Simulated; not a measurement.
# SnH2+ (doublet): correlated methods under varied settings at distance Sn1–H2 = 1.502 Å

Aim: run SnH2+ (doublet) at one geometry under a spread of methods and options, and see what each costs and gives.

The runs use an electronic-structure code, Gaussian basis; the settings change from run to run.

25 further runs of the same task are left out: 6 for a known fault of the program, 19 that didn't finish.

**1. What is computed**

The geometry derives from a PBE0/def2-TZVP stationary point (not a proven minimum). One bond is set to the value named and the two fragments are kept rigid. No spin-orbit coupling is included. Elements past krypton take def2 core potentials.

3 atoms, charge 1, spin multiplicity 2.

Atoms are counted from 1 here; the program's logs count them from 0.

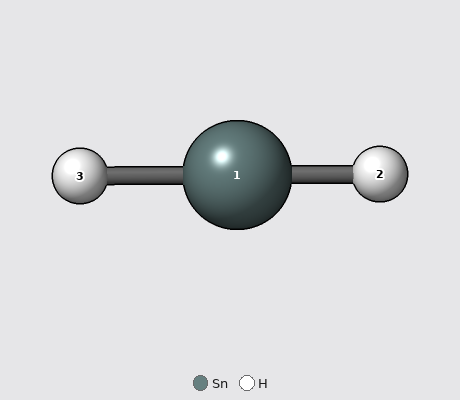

The structure; tin teal, hydrogen white; atoms are numbered from 1 in the order of the file.

**2. CASCI(1,5)/def2-SVP**

File in.yaml:

```yaml
crystal:
  periodic: [false, false, false]
  atoms:
    - {symbol: Sn, position_ang: [0.000000, 0.000000, -0.051133]}
    - {symbol: H, position_ang: [0.000000, 0.000000, -1.553133]}
    - {symbol: H, position_ang: [0.000000, 0.000000, 1.604267]}
basis:
  gaussian: {orbitals: def2-SVP}
total_charge: 1
magnetization: {spin_polarized: false, initial_magnetization: 1}
correlation: {active_space: {window: {electrons: 1, orbitals: 5}, fixed_orbitals: true}}
```

Command:

```sh
$ dft run in.yaml --threads 1 --pin off --events-out ev --progress --plain --max-ram 2393MiB
```

Standard output:

```text
Functional definition: HF
  name "HF"
  cite "Fock, Z. Phys. 61, 126 (1930) doi:10.1007/BF01340294"
  parent pbe
  exchange = exact_x
  correlation = 0
444 factors; integrals over basis functions are off by at most 5.7e-4 eV
mean field evaluation 1: about -5826.6979 eV, gradient 6.6e0 eV
mean field evaluation 2: about -5826.7018 eV, gradient 6.6e0 eV
mean field evaluation 4: about -5826.9501 eV, gradient 1.8e-1 eV
mean field evaluation 8: about -5826.9501 eV, gradient 2.8e-4 eV
mean field evaluation 16: about -5826.9501 eV, gradient 4.5e-7 eV
mean field -5826.95014393 eV, -214.1364681407 hartree, gradient 2.8e-6 eV, S^2 0.750000; 4 other end points of the search recorded, 0 dependent functions left out
reference -5826.95014393 eV, -214.1364681407 hartree; 12, 11 occupied and 24, 25 virtual orbitals, 444 factors
state -5826.95014393 eV, -214.1364681407 hartree
Total energy: -5826.95014393 eV, -214.1364681407 hartree
```

Run time: 0.36 s. Hardware: 1 thread of Intel Xeon Platinum 8488C, shared host.

From the report: 1 determinant; active occupations 1.00, 0.00, 0.00, 0.00, 0.00. With so small a space the active step adds no correlation: the energy is the mean field's.

**3. BCCD(T) on UHF/def2-TZVP**

File in.yaml:

```yaml
crystal:
  periodic: [false, false, false]
  atoms:
    - {symbol: Sn, position_ang: [0.000000, 0.000000, -0.051133]}
    - {symbol: H, position_ang: [0.000000, 0.000000, -1.553133]}
    - {symbol: H, position_ang: [0.000000, 0.000000, 1.604267]}
basis:
  gaussian: {orbitals: def2-TZVP, point_charges: [{charge: 1.00, position_ang: [4.890, -0.913, 0.379]}]}
total_charge: 1
magnetization: {spin_polarized: true, initial_magnetization: 1}
correlation: {method: bccd_t, electrons: outside_noble_gas}
```

The command is unchanged.

Standard output:

```text
Functional definition: HF
  name "HF"
  cite "Fock, Z. Phys. 61, 126 (1930) doi:10.1007/BF01340294"
  parent pbe
  exchange = exact_x
  correlation = 0
582 factors; integrals over basis functions are off by at most 8.1e-4 eV
mean field evaluation 1: about -5824.1828 eV, gradient 7.0e0 eV
mean field evaluation 2: about -5824.1851 eV, gradient 7.0e0 eV
mean field evaluation 4: about -5824.5997 eV, gradient 9.8e-1 eV
mean field evaluation 8: about -5824.6181 eV, gradient 4.9e-3 eV
mean field evaluation 16: about -5824.5970 eV, gradient 9.8e-1 eV
mean field evaluation 32: about -5824.3863 eV, gradient 1.3e-6 eV
mean field evaluation 64: about -5822.3679 eV, gradient 7.7e-1 eV
mean field evaluation 96: about -5822.3314 eV, gradient 2.3e-1 eV
mean field evaluation 128: about -5822.3311 eV, gradient 2.0e-1 eV
mean field -5824.61807645 eV, -214.0507662416 hartree, gradient 1.0e-6 eV, S^2 0.770332; 6 other end points of the search recorded, 0 dependent functions left out
determinant -5824.61807645 eV, -214.0507662416 hartree, with singles and doubles -5826.92025800 eV, -214.1353698533 hartree
determinant -5824.38629437 eV, -214.0422484072 hartree, with singles and doubles -5826.69699797 eV, -214.1271651982 hartree
determinant -5822.33182324 eV, -213.9667479858 hartree, with singles and doubles -5824.73678438 eV, -214.0551286775 hartree
determinant -5824.61807645 eV, -214.0507662416 hartree, with singles and doubles -5826.88344244 eV, -214.1340169061 hartree
determinant -5824.38629437 eV, -214.0422484072 hartree, with singles and doubles -5826.66043774 eV, -214.1258216345 hartree
9 core orbitals not correlated: weight in the atoms' cores, before any rotation towards them, 0.997 or more for the frozen orbitals, at most 0.004 for the correlated occupied ones
reference -5824.61807645 eV, -214.0507662416 hartree; 3, 2 occupied and 50, 51 virtual orbitals, 582 factors
second order -1.74511060 eV of doubles, -0.00000000 eV of singles
cycle   1  -2.26470679 eV  change    6.6e-4 eV  update   2.0e-3
cycle   2  -2.26398918 eV  change    7.2e-4 eV  update   8.1e-4
cycle   3  -2.26383961 eV  change    1.5e-4 eV  update   3.7e-4
cycle   4  -2.26402492 eV  change   -1.9e-4 eV  update   1.3e-4
cycle   5  -2.26406368 eV  change   -3.9e-5 eV  update   5.3e-5
cycle   6  -2.26405642 eV  change    7.3e-6 eV  update   2.2e-5
cycle   7  -2.26405236 eV  change    4.1e-6 eV  update   8.6e-6
cycle   8  -2.26405070 eV  change    1.7e-6 eV  update   4.6e-6
perturbative correction -0.04640115 eV, -0.0017052107 hartree
Total energy: -5826.92852830 eV, -214.1356737809 hartree
```

Run time: 4.7 s. Hardware: 1 thread of Intel Xeon Platinum 8488C, shared host.

From the report: ⟨S²⟩ of the determinant 0.770 (pure doublet: 0.75); correlation -2.3105 eV; largest double amplitude 0.10.

**4. CASSCF(3,10)/def2-SVP**

File in.yaml:

```yaml
crystal:
  periodic: [false, false, false]
  atoms:
    - {symbol: Sn, position_ang: [0.000000, 0.000000, -0.051133]}
    - {symbol: H, position_ang: [0.000000, 0.000000, -1.553133]}
    - {symbol: H, position_ang: [0.000000, 0.000000, 1.604267]}
basis:
  gaussian: {orbitals: def2-SVP}
total_charge: 1
magnetization: {spin_polarized: false, initial_magnetization: 1}
correlation: {active_space: {window: {electrons: 3, orbitals: 10}, states: [{multiplicity: 2, weights: [1, 1]}, {multiplicity: 4, weights: [1]}]}}
```

The command is unchanged.

Standard output:

```text
Functional definition: HF
  name "HF"
  cite "Fock, Z. Phys. 61, 126 (1930) doi:10.1007/BF01340294"
  parent pbe
  exchange = exact_x
  correlation = 0
761 factors; integrals over basis functions are off by at most 2.3e-7 eV
mean field evaluation 1: about -5826.6964 eV, gradient 6.6e0 eV
mean field evaluation 2: about -5826.7015 eV, gradient 6.6e0 eV
mean field evaluation 4: about -5826.9503 eV, gradient 1.8e-1 eV
mean field evaluation 8: about -5826.9502 eV, gradient 2.8e-4 eV
mean field evaluation 16: about -5826.9502 eV, gradient 4.0e-7 eV
mean field -5826.95019394 eV, -214.1364699788 hartree, gradient 2.7e-6 eV, S^2 0.750000; 4 other end points of the search recorded, 0 dependent functions left out
reference -5826.95019394 eV, -214.1364699788 hartree; 12, 11 occupied and 24, 25 virtual orbitals, 761 factors
state -5827.84547909 eV, -214.1693711009 hartree
state -5827.84547909 eV, -214.1693711009 hartree
state -5821.24336534 eV, -213.9267478958 hartree
Total energy: -5825.64477451 eV, -214.0884966992 hartree
```

It took 10 s on 1 thread of Intel Xeon Platinum 8488C, shared host.

From the report: 450 determinants; active occupations (of the averaged states) 1.62, 0.66, 0.66, 0.04, 0.00, 0.00, 0.00, 0.00, 0.00, 0.00.

**5. All runs side by side**

Where basis and cores are those of an earlier FCI/def2-SVP run (-5829.1170 eV), and the state is the same kind, the miss against it is given.

```csv
level,correlated,functions,energy (eV),from FCI (meV),time
"CASCI(1,5)/def2-SVP",,36,-5826.9501,2166.8,0.36 s
BCCD(T) on UHF/def2-TZVP (beside a point charge),outside noble gas,62,-5826.9285,,4.7 s
"CASSCF(3,10)/def2-SVP (mean of several states)",,36,-5825.6448,,10 s
```

**6. What came out**

| quantity | value |
| --- | --- |
| runs | 3 |
| quickest | CASCI(1,5)/def2-SVP, 0.36 s |
| slowest | CASSCF(3,10)/def2-SVP (mean of several states), 10 s |

In words: Total energies in different bases, with other cores or another treatment of relativity can't be set against each other. CASSCF(3,10)/def2-SVP (mean of several states) took 28 times as long as CASCI(1,5)/def2-SVP; the jobs differ in more than the method. Hartree-Fock, CASSCF and CASCI lack dynamic correlation by design.
